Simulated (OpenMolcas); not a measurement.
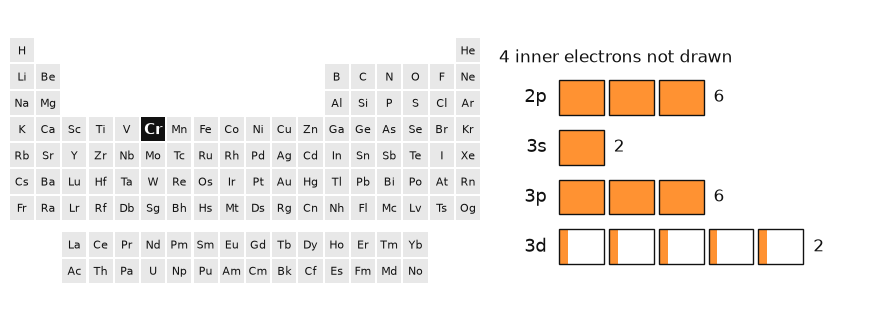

Fig. 1: Left, the place of chromium in the periodic table; right, the outer shells of the leading configuration of the lowest level: a box for each of the 2l + 1 orbitals, shaded by the share of the shell that is filled, with the electron count at the right.

**Multiconfigurational calculation for Cr⁴⁺**

Cr⁴⁺, among 6 point charges of −2 e at 1.91 Å, trigonal antiprism (D3d), axial distortion 0.93, whose field is part of the energies. Computed at this level: state-averaged CASSCF, active space 2 electrons in the shell 3d, basis ANO-RCC-VDZP, DKH2 scalar Hamiltonian, spin-orbit coupling by RASSI with atomic mean-field integrals (OpenMolcas).

### Input file
```
&GATEWAY
Coord
1

Cr 0.0 0.0 0.0
Basis=ANO-RCC-VDZP
Group=XYZ
NoMove
AngMom=0.0 0.0 0.0
AMFI
XField
3 Angstrom 0
0.000000 1.482335 1.204484 -2.000000
1.283740 -0.741168 1.204484 -2.000000
1.283740 0.741168 -1.204484 -2.000000
&SEWARD
&RASSCF
FileOrb=start.orb
Symmetry=1
Spin=3
nActEl=2 0 0
Inactive=3 6
Ras2=5 0
CIRoot=10 10 1
SDav=10
CIMx=300
Iter=120 100
PrWF=0.3
OrbListing=Nothing
MaxOrb=0
>>> COPY $Project.JobIph JOB001
&RASSCF
FileOrb=start.orb
Symmetry=1
Spin=1
nActEl=2 0 0
Inactive=3 6
Ras2=5 0
CIRoot=15 15 1
SDav=15
CIMx=300
Iter=120 100
PrWF=0.3
OrbListing=Nothing
MaxOrb=0
>>> COPY $Project.JobIph JOB002
&RASSI
NrOfJobIphs=2 10 15
1 2 3 4 5 6 7 8 9 10
1 2 3 4 5 6 7 8 9 10 11 12 13 14 15
IphNames
JOB001
JOB002
EJob
SpinOrbit
DIPRint=1.0
SOCoupling=1000.0
Subsets=2
Property=9
'ANGMOM' 1 'ANGMOM' 2 'ANGMOM' 3 'MLTPL  1' 1 'MLTPL  1' 2 'MLTPL  1' 3
'AMFI' 1 'AMFI' 2 'AMFI' 3
SOProperty=3
'ANGMOM' 1 'ANGMOM' 2 'ANGMOM' 3
```

The file start.orb holds starting orbitals from an earlier step. A driver script formed the levels outside the program, from RASSI's spin-orbit matrix and the active-space energies, averaged over the components of each term or state.

Launched with:
```bash
OMP_NUM_THREADS=1 MOLCAS_MEM=1689 MOLCAS_PROJECT=a pymolcas a.inp > a.log  # once for each step of the input, in one work folder
```

### Output (extracts)
```
--- SEWARD ---
Basis set label: CR.ANO-RCC...5S4P2D1F.

      Electronic valence basis set:
      ------------------
      Associated Effective Charge  24.000000 au
      Associated Actual Charge     24.000000 au
      Nuclear Model: Point charge

      Shell  nPrim  nBasis  Cartesian Spherical Contaminant
         s      21       5        X
         p      15       4        X
         d      10       2                 X
         f       6       1                 X
                  Relativistic Douglas-Kroll-Hess integrals:
                    - DKH order of Hamiltonian: 2
                    - DKH order of Properties : 0
                  Atomic mean-field integrals
--- RASSCF ---
Wave function specifications:
      -----------------------------

      Number of closed shell electrons          18
      Number of electrons in active shells       2
      Max number of holes in RAS1 space          0
      Max nr of electrons in RAS3 space          0
      Number of inactive orbitals                9
      Number of active orbitals                  5
      Number of secondary orbitals              20
      Spin quantum number                      1.0
      State symmetry                             1
Orbital specifications:
      -----------------------

      Symmetry species                           1   2
                                                ag  au
      Frozen orbitals                            0   0
      Inactive orbitals                          3   6
      Active orbitals                            5   0
      RAS1 orbitals                              0   0
      RAS2 orbitals                              5   0
      RAS3 orbitals                              0   0
      Secondary orbitals                         7  13
      Deleted orbitals                           0   0
      Number of basis functions                 15  19
      Number of CSFs                            10
      Number of root(s) required                10
      Iter CI   SX   CI       RASSCF       Energy    max ROT     max BLB   max BLB  Level Ln srch  Step   QN
          iter iter root      energy       change     param      element    value   shift minimum  type update
 Nr of preliminary CI iterations:   1
      Total energies have been shifted. Add                -1000.00 au
        1   1    7    0   -58.83287744    0.00E+00   2.95E-01*   6  12 2 -6.07E-01*  0.00   0.00    SX    NO
        2   1    7    0   -59.26020252   -4.27E-01*  3.29E-02    4  10 2  1.79E-01*  0.18   0.00    SX    NO
        3   1    6    0   -59.27227799   -1.21E-02* -2.04E-02    6  12 2 -2.35E-02*  0.11   0.00    SX    NO
        4   1    6    0   -59.27309306   -8.15E-04*  7.22E-03    4  10 2  1.18E-02*  0.13   0.00    SX    NO
        5   1    5    0   -59.27319443   -1.01E-04*  3.60E-03    6  12 2 -3.79E-03*  0.12   0.73    QN   YES
        6   1    5    0   -59.27321121   -1.68E-05* -9.22E-04    6   9 1  1.96E-04*  0.12   0.98    QN   YES
        7   1    4    0   -59.27321131   -1.06E-07*  3.16E-04    4  10 2  1.23E-04*  0.12   0.64    QN   YES
        8   1    3    0   -59.27321136   -5.03E-08*  3.70E-07    3  10 1  1.93E-06   0.12   1.00    QN   YES
        9   1    2    0   -59.27321136   -4.32E-12  -5.61E-08    6  12 2 -3.16E-07   0.12   1.05    QN   YES
      Convergence after  9 iterations
       10   1    2    0   -59.27321136   -4.55E-13  -5.61E-08    6  12 2 -2.06E-08   0.12   1.05    QN   YES
      Natural orbitals and occupation numbers for root  1
      sym 1:   0.014398   0.014398   0.000000   0.985602   0.985602
      Natural orbitals and occupation numbers for root  2
      sym 1:   0.022358  -0.000000   0.977642   0.022358   0.977642
      Natural orbitals and occupation numbers for root  3
      sym 1:   0.977641   0.000000   0.977641   0.022359   0.022359
::    RASSCF root number  1 Total energy:  -1059.31204562
::    RASSCF root number  2 Total energy:  -1059.31063496
::    RASSCF root number  3 Total energy:  -1059.31063496
::    RASSCF root number  4 Total energy:  -1059.29929269
::    RASSCF root number  5 Total energy:  -1059.29427643
::    RASSCF root number  6 Total energy:  -1059.29427642
::    RASSCF root number  7 Total energy:  -1059.27861314
::    RASSCF root number  8 Total energy:  -1059.22039641
::    RASSCF root number  9 Total energy:  -1059.20597152
::    RASSCF root number 10 Total energy:  -1059.20597148
--- RASSCF ---
Wave function specifications:
      -----------------------------

      Number of closed shell electrons          18
      Number of electrons in active shells       2
      Max number of holes in RAS1 space          0
      Max nr of electrons in RAS3 space          0
      Number of inactive orbitals                9
      Number of active orbitals                  5
      Number of secondary orbitals              20
      Spin quantum number                      0.0
      State symmetry                             1
Orbital specifications:
      -----------------------

      Symmetry species                           1   2
                                                ag  au
      Frozen orbitals                            0   0
      Inactive orbitals                          3   6
      Active orbitals                            5   0
      RAS1 orbitals                              0   0
      RAS2 orbitals                              5   0
      RAS3 orbitals                              0   0
      Secondary orbitals                         7  13
      Deleted orbitals                           0   0
      Number of basis functions                 15  19
      Number of CSFs                            15
      Number of root(s) required                15
      Iter CI   SX   CI       RASSCF       Energy    max ROT     max BLB   max BLB  Level Ln srch  Step   QN
          iter iter root      energy       change     param      element    value   shift minimum  type update
 Nr of preliminary CI iterations:   1
      Total energies have been shifted. Add                -1000.00 au
        1   1    6    0   -59.18835331    0.00E+00  -1.45E-02    5  12 1 -8.15E-03*  0.12   0.00    SX    NO
        2   1    6    0   -59.18894676   -5.93E-04*  2.43E-03    5  11 2 -8.34E-03*  0.11   0.00    SX    NO
        3   1    5    0   -59.18898495   -3.82E-05*  1.13E-03    5  11 2  2.17E-03*  0.11   0.00    SX    NO
        4   1    5    0   -59.18898954   -4.60E-06*  6.27E-04    4  10 2 -8.43E-04*  0.11   0.00    SX    NO
        5   1    5    0   -59.18899016   -6.19E-07*  2.42E-04    5  11 2  2.95E-04*  0.11   0.72    QN   YES
        6   1    4    0   -59.18899028   -1.13E-07* -2.89E-05    6  12 2  8.97E-06   0.11   0.99    QN   YES
        7   1    3    0   -59.18899028   -3.12E-10   8.18E-06    6  12 2 -5.47E-06   0.11   0.69    QN   YES
      Convergence after  7 iterations
        8   1    3    0   -59.18899028   -7.78E-11   8.18E-06    3   9 1  5.55E-08   0.11   0.69    QN   YES
      Natural orbitals and occupation numbers for root  1
      sym 1:   0.094289   0.545836   0.094287   0.632792   0.632795
      Natural orbitals and occupation numbers for root  2
      sym 1:   0.182203   0.817728   0.000000   0.817427   0.182641
      Natural orbitals and occupation numbers for root  3
      sym 1:   0.032005   0.074853   0.270804   0.750061   0.872277
::    RASSCF root number  1 Total energy:  -1059.23595868
::    RASSCF root number  2 Total energy:  -1059.23432605
::    RASSCF root number  3 Total energy:  -1059.23432604
::    RASSCF root number  4 Total energy:  -1059.22939827
::    RASSCF root number  5 Total energy:  -1059.22939826
::    RASSCF root number  6 Total energy:  -1059.20193116
::    RASSCF root number  7 Total energy:  -1059.20193116
::    RASSCF root number  8 Total energy:  -1059.18979273
::    RASSCF root number  9 Total energy:  -1059.18651605
::    RASSCF root number 10 Total energy:  -1059.17701322
::    RASSCF root number 11 Total energy:  -1059.17612689
::    RASSCF root number 12 Total energy:  -1059.17612684
::    RASSCF root number 13 Total energy:  -1059.17192716
::    RASSCF root number 14 Total energy:  -1059.17192716
::    RASSCF root number 15 Total energy:  -1059.01815448
--- RASSI ---
SPIN-FREE ENERGIES:
  (Shifted by EMIN (a.u.) =      -1059.3120456228)

 SF State       Relative EMIN(au)   Rel lowest level(eV)    D:o, cm**(-1)      L_eff

     1             0.0000000000        0.0000000000              0.0000         3.0
     2             0.0014106630        0.0383860959            309.6047         3.0
     3             0.0014106670        0.0383862039            309.6056         3.0
     4             0.0127529351        0.3470250429           2798.9457         3.0
     5             0.0177691956        0.4835244438           3899.8876         3.0
     6             0.0177691991        0.4835245406           3899.8884         3.0
     7             0.0334324855        0.9097442758           7337.5824         3.0
    11             0.0760869476        2.0704313190          16699.1548         2.0
    12             0.0777195717        2.1148572836          17057.4743         2.4
    13             0.0777195814        2.1148575494          17057.4765         2.4
    14             0.0826473488        2.2489489297          18138.9964         2.5
    15             0.0826473675        2.2489494394          18139.0005         2.5
     8             0.0916492156        2.4939022042          20114.6778         1.1
     9             0.1060741014        2.8864233431          23280.5743         1.0
    10             0.1060741420        2.8864244481          23280.5832         1.0
    16             0.1101144606        2.9963671195          24167.3307         3.8
    17             0.1101144615        2.9963671428          24167.3308         3.8
    18             0.1222528959        3.3266707713          26831.4093         4.0
    19             0.1255295711        3.4158336454          27550.5564         4.0
    20             0.1350324068        3.6744189772          29636.1877         4.0
    21             0.1359187344        3.6985371797          29830.7141         4.0
    22             0.1359187793        3.6985384019          29830.7240         4.0
    23             0.1401184616        3.8128175781          30752.4477         3.8
    24             0.1401184616        3.8128175781          30752.4477         3.8
    25             0.2938911379        7.9971852690          64501.6492         0.3
     Dipole printing threshold changed to   1.00000000E+00
Eigenvalues of complex Hamiltonian:
   -----------------------------------
  (Shifted by EMIN (a.u.) =      -1059.3120456228)

 SO State       Relative EMIN(au)   Rel lowest level(eV)    D:o, cm**(-1)     J-value

     1            -0.0009760969        0.0000000000              0.0000         1.8
     2            -0.0009760935        0.0000000931              0.0008         1.8
     3            -0.0007907409        0.0050437932             40.6809         1.8
     4            -0.0001060440        0.0236753444            190.9545         2.4
     5            -0.0001060422        0.0236753934            190.9549         2.4
     6             0.0018064572        0.0757171541            610.7000         2.9
     7             0.0018064592        0.0757172079            610.7005         2.9
     8             0.0025132132        0.0949489659            765.8151         2.5
     9             0.0033428889        0.1175255899            947.9078         3.0
    10             0.0128529154        0.3763065947           3035.1174         1.9
    11             0.0128665455        0.3766774882           3038.1088         1.6
    12             0.0128665461        0.3766775047           3038.1090         1.6
    13             0.0169724531        0.4884049276           3939.2514         2.7
    14             0.0173060488        0.4974825274           4012.4672         3.0
    15             0.0178224937        0.5115357095           4125.8137         3.1
    16             0.0178224974        0.5115358106           4125.8146         3.1
    17             0.0184998393        0.5299672213           4274.4739         3.1
    18             0.0184998398        0.5299672349           4274.4740         3.1
    19             0.0336597410        0.9424891634           7601.6878         2.7
    20             0.0336597411        0.9424891662           7601.6878         2.7
    21             0.0336884271        0.9432697514           7607.9836         3.0
    22             0.0760041287        2.0947386528          16895.2066         2.0
    23             0.0776142866        2.1385532818          17248.5955         1.6
    24             0.0776142962        2.1385535409          17248.5975         1.6
    25             0.0824638881        2.2705176596          18312.9599         1.7
    26             0.0824639063        2.2705181567          18312.9640         1.7
    27             0.0916790420        2.5212747730          20335.4525         1.6
    28             0.0917633560        2.5235690723          20353.9572         1.4
    29             0.0917633563        2.5235690819          20353.9573         1.4
    30             0.1053148752        2.8923246966          23328.1719         1.0
    31             0.1054037817        2.8947439658          23347.6846         1.2
    32             0.1060948832        2.9135497953          23499.3639         1.4
    33             0.1060949226        2.9135508682          23499.3725         1.4
    34             0.1069832114        2.9377224377          23694.3294         1.0
    35             0.1069832113        2.9377224352          23694.3294         1.0
    36             0.1102612806        3.0269232457          24413.7824         1.7
    37             0.1102612807        3.0269232479          24413.7825         1.7
    38             0.1222798733        3.3539658133          27051.5586         3.1
    39             0.1255494377        3.4429351914          27769.1451         2.9
    40             0.1350564787        3.7016349582          29855.6994         3.8
    41             0.1359433707        3.7257685176          30050.3497         3.8
Weights of the five most important spin-orbit-free states for each spin-orbit state.

 SO State  Total energy (au)           Spin-free states, spin, and weights
 -------------------------------------------------------------------------------------------------------
    1        -0.000976       1 1.0  0.7331    2 1.0  0.2343    4 1.0  0.0212    3 1.0  0.0064    5 1.0  0.0033
    2        -0.000976       1 1.0  0.7331    3 1.0  0.2343    4 1.0  0.0212    2 1.0  0.0064    6 1.0  0.0033
    3        -0.000791       1 1.0  0.8304    2 1.0  0.0815    3 1.0  0.0815    6 1.0  0.0031    5 1.0  0.0031
    4        -0.000106       3 1.0  0.4903    2 1.0  0.4879    1 1.0  0.0113    6 1.0  0.0091    5 1.0  0.0005
    5        -0.000106       2 1.0  0.4903    3 1.0  0.4879    1 1.0  0.0113    5 1.0  0.0091    6 1.0  0.0005
    6         0.001806       2 1.0  0.7550    1 1.0  0.2359    5 1.0  0.0048    6 1.0  0.0041    3 1.0  0.0000
    7         0.001806       3 1.0  0.7550    1 1.0  0.2359    6 1.0  0.0048    5 1.0  0.0041    2 1.0  0.0000
    8         0.002513       3 1.0  0.4917    2 1.0  0.4917    4 1.0  0.0147    5 1.0  0.0009    6 1.0  0.0009
    9         0.003343       3 1.0  0.4176    2 1.0  0.4176    1 1.0  0.1645   20 0.0  0.0001   18 0.0  0.0001
   10         0.012853       4 1.0  0.9747    3 1.0  0.0067    2 1.0  0.0067    5 1.0  0.0059    6 1.0  0.0059
   11         0.012867       4 1.0  0.9623    1 1.0  0.0161    5 1.0  0.0106    7 1.0  0.0058    2 1.0  0.0044
   12         0.012867       4 1.0  0.9623    1 1.0  0.0161    6 1.0  0.0106    7 1.0  0.0058    3 1.0  0.0044
```

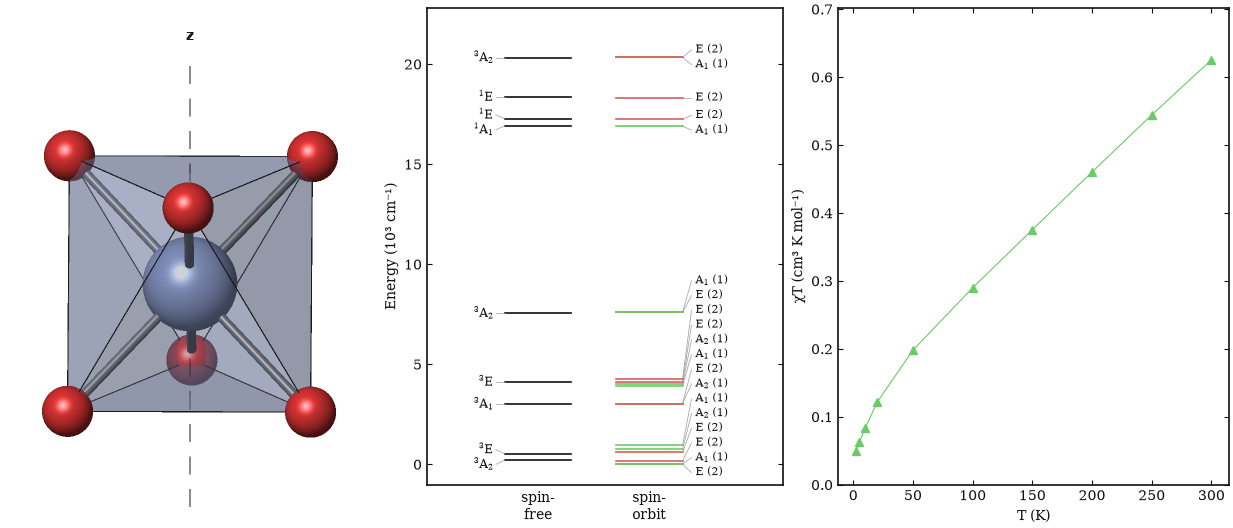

Fig. 2: Cr⁴⁺ (3d²) among 6 point charges of −2 e at 1.91 Å, arranged as: trigonal antiprism (D3d), axial distortion 0.93, with its levels and susceptibility. Labels give the representation in O, Td, D4 or D3 as the site allows (double group for half-integer spin) where it could be assigned and, in brackets, the degeneracy; spin-free states, where drawn, share the zero of the spin-orbit levels. Powder susceptibility by Van Vleck's formula. The ground level is E, doubly degenerate, 100 % from states of spin multiplicity 3. Its principal g values are 0.00, 0.00 and 1.14, easy-axis. The next level lies at 41 cm⁻¹ (A₁). The lowest spin-free state is ³A₂, from the free-ion F term; of the same spin there follow at 310 cm⁻¹ (³E), 2,800 cm⁻¹ (³A₁) and 3,900 cm⁻¹ (³E) above it. χT is 0.0494 cm³ K mol⁻¹ at 2 K and 0.625 at 300 K, an effective moment of 2.24 μB.

### Results in brief

```
                                 quantity                      value
                                  outcome                  converged
      energy of the lowest spin-free term        −1059.31205 hartree
    energy of the lowest spin-orbit level        −1059.31302 hartree
largest spread among components of a term                   0.0 cm⁻¹
                                 hardware  1 CPU thread, shared host
                                wall time                      6.7 s
```

### Remarks

Without dynamic correlation the splittings between terms come out too large, often by 20 to 50 %. To bear in mind: point charges lack covalency, field too small at true ligand charges.
